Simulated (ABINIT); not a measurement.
## NaCl: band-structure run (part 1 of 4)

System: NaCl (Pm-3m, 2 atoms in the cell).
Method: Kohn-Sham DFT of a periodic cell, TB-mBJ, JTH PAW LDA v2.0, no spin polarisation (ABINIT 10.8.3).

The structure derives from a Materials Project entry.

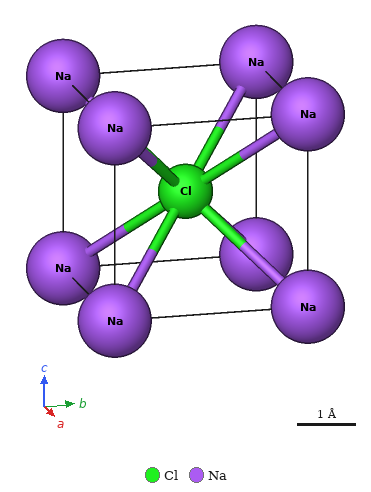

*The structure (ball-and-stick view of the cell of the calculation, seen slightly off an axis).*

Input:
```
ndtset 2

pp_dirpath "./"
pseudos "Cl.LDA_PW-JTH.xml, Na.LDA_PW-JTH.xml"

acell 3.50219 3.50219 3.50219 Angstrom
rprim
     1.0000000000     0.0000000000     0.0000000000
     0.0000000000     1.0000000000     0.0000000000
     0.0000000000     0.0000000000     1.0000000000
ntypat 2
znucl 17 11
natom 2
typat 1 2
xred
     0.5000000000     0.5000000000     0.5000000000
     0.0000000000     0.0000000000     0.0000000000

ecut 1306.146540 eV
pawecutdg 72.0

ixc -208012
usekden 1
pawxcdev 0

occopt 3
tsmear 0.00183747

nstep 100
diemix 0.3
optforces 0
optstress 0

iomode 3
prtwf 0
prteig 0
prtebands 0
prtden1 1
prtkden1 1

kptopt1 1
ngkpt1 8 8 8
nshiftk1 1
shiftk1 0.0 0.0 0.0
nband1 12
tolvrs1 1.0e-7

iscf2 -2
getden2 1
getkden2 1
nband2 18
nbdbuf2 4
tolwfr2 1.0e-11
kptopt2 -5
ndivsm2 8
prteig2 1
kptbounds2
     0.0000000000     0.0000000000     0.0000000000
     0.0000000000     0.5000000000     0.0000000000
     0.5000000000     0.5000000000     0.0000000000
     0.0000000000     0.0000000000     0.0000000000
     0.5000000000     0.5000000000     0.5000000000
     0.0000000000     0.5000000000     0.0000000000
```

Launched with:
```bash
mpirun --bind-to none -np 4 abinit run.abi > log 2>&1
```

Output:
```
.Version 10.8.3 of ABINIT
 DATASET    1 : space group Pm -3 m (#221); Bravais cP (primitive cubic)
================================================================================
 Values of the parameters that define the memory need for DATASET  1.
     intxc =       0    ionmov =       0      iscf =       7    lmnmax =       8
     lnmax =       4     mgfft =      45  mpssoang =       2    mqgrid =    3001
     natom =       2  nloc_mem =       2    nspden =       1   nspinor =       1
    nsppol =       1      nsym =      48    n1xccc =       1    ntypat =       2
    occopt =       3   xclevel =       2
       mpw =        4632          nfft =       91125          nkpt =          35
Pmy_natom=         1
 PAW method is used; the additional fine FFT grid is defined by:
   mgfftf=        54    nfftf =    157464
================================================================================
================================================================================

 DATASET    2 : space group Pm -3 m (#221); Bravais cP (primitive cubic)
================================================================================
 Values of the parameters that define the memory need for DATASET  2.
     intxc =       0    ionmov =       0      iscf =      -2    lmnmax =       8
     lnmax =       4     mgfft =      45  mpssoang =       2    mqgrid =    3001
     natom =       2  nloc_mem =       2    nspden =       1   nspinor =       1
    nsppol =       1      nsym =      48    n1xccc =       1    ntypat =       2
    occopt =       3   xclevel =       2
       mpw =        4650          nfft =       91125          nkpt =          53
Pmy_natom=         1
 PAW method is used; the additional fine FFT grid is defined by:
   mgfftf=        54    nfftf =    157464
================================================================================
================================================================================

--------------------------------------------------------------------------------
------------- Echo of variables that govern the present computation ------------
--------------------------------------------------------------------------------
 -outvars: echo values of preprocessed input variables --------
            acell      6.6181799409E+00  6.6181799409E+00  6.6181799409E+00 Bohr
              amu      3.54527000E+01  2.29897680E+01
           diemix      3.00000000E-01
             ecut      4.80000000E+01 Hartree
           getden1          0
           getden2          1
          getkden1          0
          getkden2          1
             iscf1          7
             iscf2         -2
                       outvar_i_n : Printing only first  50 k-points.
              ixc     -208012
           jdtset        1    2
                       outvar_i_n : Printing only first  50 k-points.
           kptopt1          1
           kptopt2         -5
         kptrlatt        8    0    0      0    8    0      0    0    8
          kptrlen1     5.29454395E+01
          kptrlen2     3.00000000E+01
            natom           2
            nband1         12
            nband2         18
           nbdbuf1          0
           nbdbuf2          4
           ndtset           2
           ndivsm1          0
           ndivsm2          8
            ngfft          45      45      45
          ngfftdg          54      54      54
             nkpt1         35
             nkpt2         53
            nstep         100
             nsym          48
           ntypat           2
           occopt           3
        optforces           0
        optstress           0
        pawecutdg      7.20000000E+01 Hartree
         pawxcdev           0
        prtebands           0
           prteig1          0
           prteig2          1
          prtkden           1
            prtwf           0
           shiftk1     0.00000000E+00  0.00000000E+00  0.00000000E+00
           shiftk2     5.00000000E-01  5.00000000E-01  5.00000000E-01
          spgroup         221
           tolvrs1     1.00000000E-07
           tolvrs2     0.00000000E+00
           tolwfr1     0.00000000E+00
           tolwfr2     1.00000000E-11
           tsmear      1.83747000E-03 Hartree
            typat      1  2
          usekden           1
           useylm           1
                       outvars : Printing only first  50 k-points.
           xangst      1.7510950000E+00  1.7510950000E+00  1.7510950000E+00
                       0.0000000000E+00  0.0000000000E+00  0.0000000000E+00
            xcart      3.3090899704E+00  3.3090899704E+00  3.3090899704E+00
                       0.0000000000E+00  0.0000000000E+00  0.0000000000E+00
             xred      5.0000000000E-01  5.0000000000E-01  5.0000000000E-01
                       0.0000000000E+00  0.0000000000E+00  0.0000000000E+00
            znucl       17.00000   11.00000

================================================================================

 chkinp: Checking input parameters for consistency, jdtset=   1.

 chkinp: Checking input parameters for consistency, jdtset=   2.

================================================================================
== DATASET  1 ==================================================================

--- !DatasetInfo
iteration_state: {dtset: 1, }
dimensions: {natom: 2, nkpt: 35, mband: 12, nsppol: 1, nspinor: 1, nspden: 1, mpw: 4632, }
cutoff_energies: {ecut:  48.0, pawecutdg:  72.0, }
electrons: {nelect:   1.60000000E+01, charge:   0.00000000E+00, occopt:   3.00000000E+00, tsmear:   1.83747000E-03, }
meta: {optdriver: 0, ionmov: 0, optcell: 0, iscf: 7, paral_kgb: 0, }
...

 Real(R)+Recip(G) space primitive vectors, cartesian coordinates (Bohr,Bohr^-1):
 R(1)=  6.6181799  0.0000000  0.0000000  G(1)=  0.1510989  0.0000000  0.0000000
 R(2)=  0.0000000  6.6181799  0.0000000  G(2)=  0.0000000  0.1510989  0.0000000
 R(3)=  0.0000000  0.0000000  6.6181799  G(3)=  0.0000000  0.0000000  0.1510989
 Unit cell volume ucvol=  2.8987830E+02 bohr^3
 Angles (23,13,12)=  9.00000000E+01  9.00000000E+01  9.00000000E+01 degrees

 Coarse grid specifications (used for wave-functions):

 getcut: wavevector=  0.0000  0.0000  0.0000  ngfft=  45  45  45
         ecut(hartree)=     48.000   => boxcut(ratio)=   2.13171

 Fine grid specifications (used for densities):

 getcut: wavevector=  0.0000  0.0000  0.0000  ngfft=  54  54  54
         ecut(hartree)=     72.000   => boxcut(ratio)=   2.13611

--- Pseudopotential description ------------------------------------------------
- pspini: atom type   1  psp file is ./Cl.LDA_PW-JTH.xml
 Pseudopotential format is: paw10
 basis_size (lnmax)=  4 (lmn_size=  8), orbitals=   0   0   1   1
 Spheres core radius: rc_sph= 1.80364889
 Shapefunction is SIN type: shapef(r)=[sin(pi*r/rshp)/(pi*r/rshp)]**2
 Radius for shape functions =  1.25423680
 Compensation charge density is not taken into account in XC energy/potential

- pspini: atom type   2  psp file is ./Na.LDA_PW-JTH.xml
 Pseudopotential format is: paw10
 basis_size (lnmax)=  4 (lmn_size=  8), orbitals=   0   0   1   1
 Spheres core radius: rc_sph= 1.60198715
 Shapefunction is SIN type: shapef(r)=[sin(pi*r/rshp)/(pi*r/rshp)]**2
 Radius for shape functions =  1.40530451
 Compensation charge density is not taken into account in XC energy/potential

   3.48485679E+02                                ecore*ucvol(ha*bohr**3)
--------------------------------------------------------------------------------

================================================================================

--- !BeginCycle
iteration_state: {dtset: 1, }
solver: {iscf: 7, nstep: 100, nline: 4, wfoptalg: 10, }
tolerances: {tolvrs: 1.00E-07, }
...

     iter   Etot(hartree)      deltaE(h)  residm     vres2
 ETOT  1  -52.809345716115    -5.281E+01 8.277E+00 2.406E+03
 ETOT  2  -52.527770864344     2.816E-01 1.217E+00 3.980E+03
 ETOT  3  -52.470229134749     5.754E-02 8.012E-02 3.737E+03
 ETOT  4  -52.862594694989    -3.924E-01 3.293E-01 2.406E+02
 ETOT  5  -52.820193686932     4.240E-02 7.213E-02 1.778E+02
 ETOT  6  -52.513644540934     3.065E-01 5.424E-02 8.231E+01
 ETOT  7  -52.490525494971     2.312E-02 2.581E-02 4.557E+01
 ETOT  8  -52.553787517835    -6.326E-02 9.596E-03 1.593E+01
 ETOT  9  -52.568927532492    -1.514E-02 9.960E-02 1.304E+01
 ETOT 10  -52.568570632377     3.569E-04 2.886E-03 1.174E+01
 ETOT 11  -52.561468844246     7.102E-03 1.036E-02 2.368E+00
 ETOT 12  -52.570948199422    -9.479E-03 6.267E-03 1.042E+00
 ETOT 13  -52.547989069414     2.296E-02 2.338E-03 2.995E-01
 ETOT 14  -52.550314257362    -2.325E-03 3.207E-03 1.331E-01
 ETOT 15  -52.555153132217    -4.839E-03 9.588E-04 3.709E-02
 ETOT 16  -52.555803525164    -6.504E-04 9.198E-04 2.002E-02
 ETOT 17  -52.555280785496     5.227E-04 3.287E-04 9.445E-03
 ETOT 18  -52.554374774418     9.060E-04 7.499E-03 5.831E-03
 ETOT 19  -52.554649767428    -2.750E-04 2.335E-04 2.290E-03
 ETOT 20  -52.554736343750    -8.658E-05 2.880E-04 1.075E-03
 ETOT 21  -52.554829145515    -9.280E-05 1.484E-04 5.103E-04
 ETOT 22  -52.554800602671     2.854E-05 4.815E-05 2.559E-04
 ETOT 23  -52.554793252015     7.351E-06 5.084E-05 1.259E-04
 ETOT 24  -52.554793552506    -3.005E-07 6.024E-05 6.159E-05
 ETOT 25  -52.554796815880    -3.263E-06 1.585E-05 2.997E-05
 ETOT 26  -52.554797332888    -5.170E-07 6.775E-05 1.468E-05
 ETOT 27  -52.554797465359    -1.325E-07 1.533E-05 7.193E-06
 ETOT 28  -52.554797542098    -7.674E-08 6.164E-05 3.524E-06
 ETOT 29  -52.554797469700     7.240E-08 1.574E-05 1.728E-06
 ETOT 30  -52.554797478112    -8.413E-09 1.019E-05 8.466E-07
 ETOT 31  -52.554797465530     1.258E-08 1.616E-05 4.149E-07
 ETOT 32  -52.554797469287    -3.757E-09 1.092E-05 2.033E-07
 ETOT 33  -52.554797469223     6.365E-11 1.636E-05 9.960E-08

 At SCF step   33       vres2   =  9.96E-08 < tolvrs=  1.00E-07 =>converged.

Result for kinetic energy density :

--------------------------------------------------------------------------------
 Total kinetic energy density [Ha/Bohr^3]
)     Maximum=    3.5272E+00  at reduced coord.    0.0000    0.0000    0.0000
)     Minimum=    7.0421E-04  at reduced coord.    0.5000    0.0000    0.0000
   Integrated=    1.5677E+01
--------------------------------------------------------------------------------

--- !ResultsGS
iteration_state: {dtset: 1, }
comment   : Summary of ground state results
lattice_vectors:
- [  6.6181799,   0.0000000,   0.0000000, ]
- [  0.0000000,   6.6181799,   0.0000000, ]
- [  0.0000000,   0.0000000,   6.6181799, ]
lattice_lengths: [   6.61818,    6.61818,    6.61818, ]
lattice_angles: [ 90.000,  90.000,  90.000, ] # degrees, (23, 13, 12)
lattice_volume:   2.8987830E+02
convergence: {deltae:  6.365E-11, res2:  9.960E-08, residm:  1.636E-05, diffor:  0.000E+00, }
etotal    :  -5.25547975E+01
entropy   :   0.00000000E+00
fermie    :   1.94731956E-01
cartesian_stress_tensor: null
pressure_GPa: null
xred      :
- [  5.0000E-01,   5.0000E-01,   5.0000E-01, Cl]
- [  0.0000E+00,   0.0000E+00,   0.0000E+00, Na]
cartesian_forces: null
force_length_stats: {min: null, max: null, mean: null, }
...

 Integrated electronic density in atomic spheres:
 ------------------------------------------------
 Atom  Sphere_radius  Integrated_density
    1        1.80365          4.49057906
    2        1.60199          7.67506539

================================================================================

 ----iterations are completed or convergence reached----

 Mean square residual over all n,k,spin=   60.663E-09; max=  16.365E-06
 reduced coordinates (array xred) for    2 atoms
       0.500000000000      0.500000000000      0.500000000000
       0.000000000000      0.000000000000      0.000000000000
 rms dE/dt=  0.0000E+00; max dE/dt=  0.0000E+00; dE/dt below (all hartree)
    1       0.000000000000      0.000000000000      0.000000000000
    2       0.000000000000      0.000000000000      0.000000000000

 cartesian coordinates (angstrom) at end:
    1      1.75109500000000     1.75109500000000     1.75109500000000
    2      0.00000000000000     0.00000000000000     0.00000000000000
 length scales=  6.618179940893  6.618179940893  6.618179940893 bohr
              =  3.502190000000  3.502190000000  3.502190000000 angstroms
 Fermi (or HOMO) energy (hartree) =   0.19473   Average Vxc (hartree)=  -0.17875
 Eigenvalues (hartree) for nkpt=  35  k points:
 kpt#   1, nband= 12, wtk=  0.00195, kpt=  0.0000  0.0000  0.0000 (reduced coord)
  -1.89642   -0.76523   -0.76523   -0.76523   -0.45632    0.02227    0.02227    0.02227
   0.31945    0.42014    0.42014    0.62688
      occupation numbers for kpt#   1
   2.00000    2.00000    2.00000    2.00000    2.00000    2.00000    2.00000    2.00000
   0.00000    0.00000    0.00000    0.00000
 prteigrs : prtvol=0 or 1, do not print more k-points.

--- !EnergyTerms
iteration_state     : {dtset: 1, }
comment             : Components of total free energy in Hartree
kinetic             :  1.56772216786081E+01
hartree             :  1.90087609200625E+01
xc                  : -8.24990130007632E-01
Ewald energy        : -3.55001381612936E+01
psp_core            :  1.20217923567894E+00
local_psp           : -4.51513155008321E+01
PAW spherical_terms : -6.96651551143903E+00
internal            : -5.25547974692229E+01
'-kT*entropy'       :  1.25327346604707E-15
total_energy        : -5.25547974692229E+01
total_energy_eV     : -1.43008889301433E+03
...

--- !EnergyTermsDC
iteration_state     : {dtset: 1, }
comment             : '"Double-counting" decomposition of free energy'
band_energy         : -9.28915540315489E+00
Ewald energy        : -3.55001381612936E+01
psp_core            :  1.20217923567894E+00
xc_dc               : -1.23051292597826E+01
PAW spherical_terms :  3.33744612733448E+00
internal            : -5.25547974612176E+01
'-kT*entropy'       :  1.25327346604707E-15
total_energy_dc     : -5.25547974612176E+01
total_energy_dc_eV  : -1.43008889279649E+03
...

--- !EnergyTermsWithPAWCore
iteration_state     : {dtset: 1, }
comment             : 'Components of total free energy, including PAW core contributions'
Total energy        : -5.83411643109038E+02
Total energy DC     : -5.83411643101033E+02
Total energy (eV)   : -1.58754395610425E+04
Total energy DC (eV): -1.58754395608246E+04
...
```

The TB-mBJ band structure behind this (2 atoms in its input) took 3.6 min (wall time) on 4 MPI ranks of Arm Neoverse V2. The host was shared with other jobs, which can slow a run.
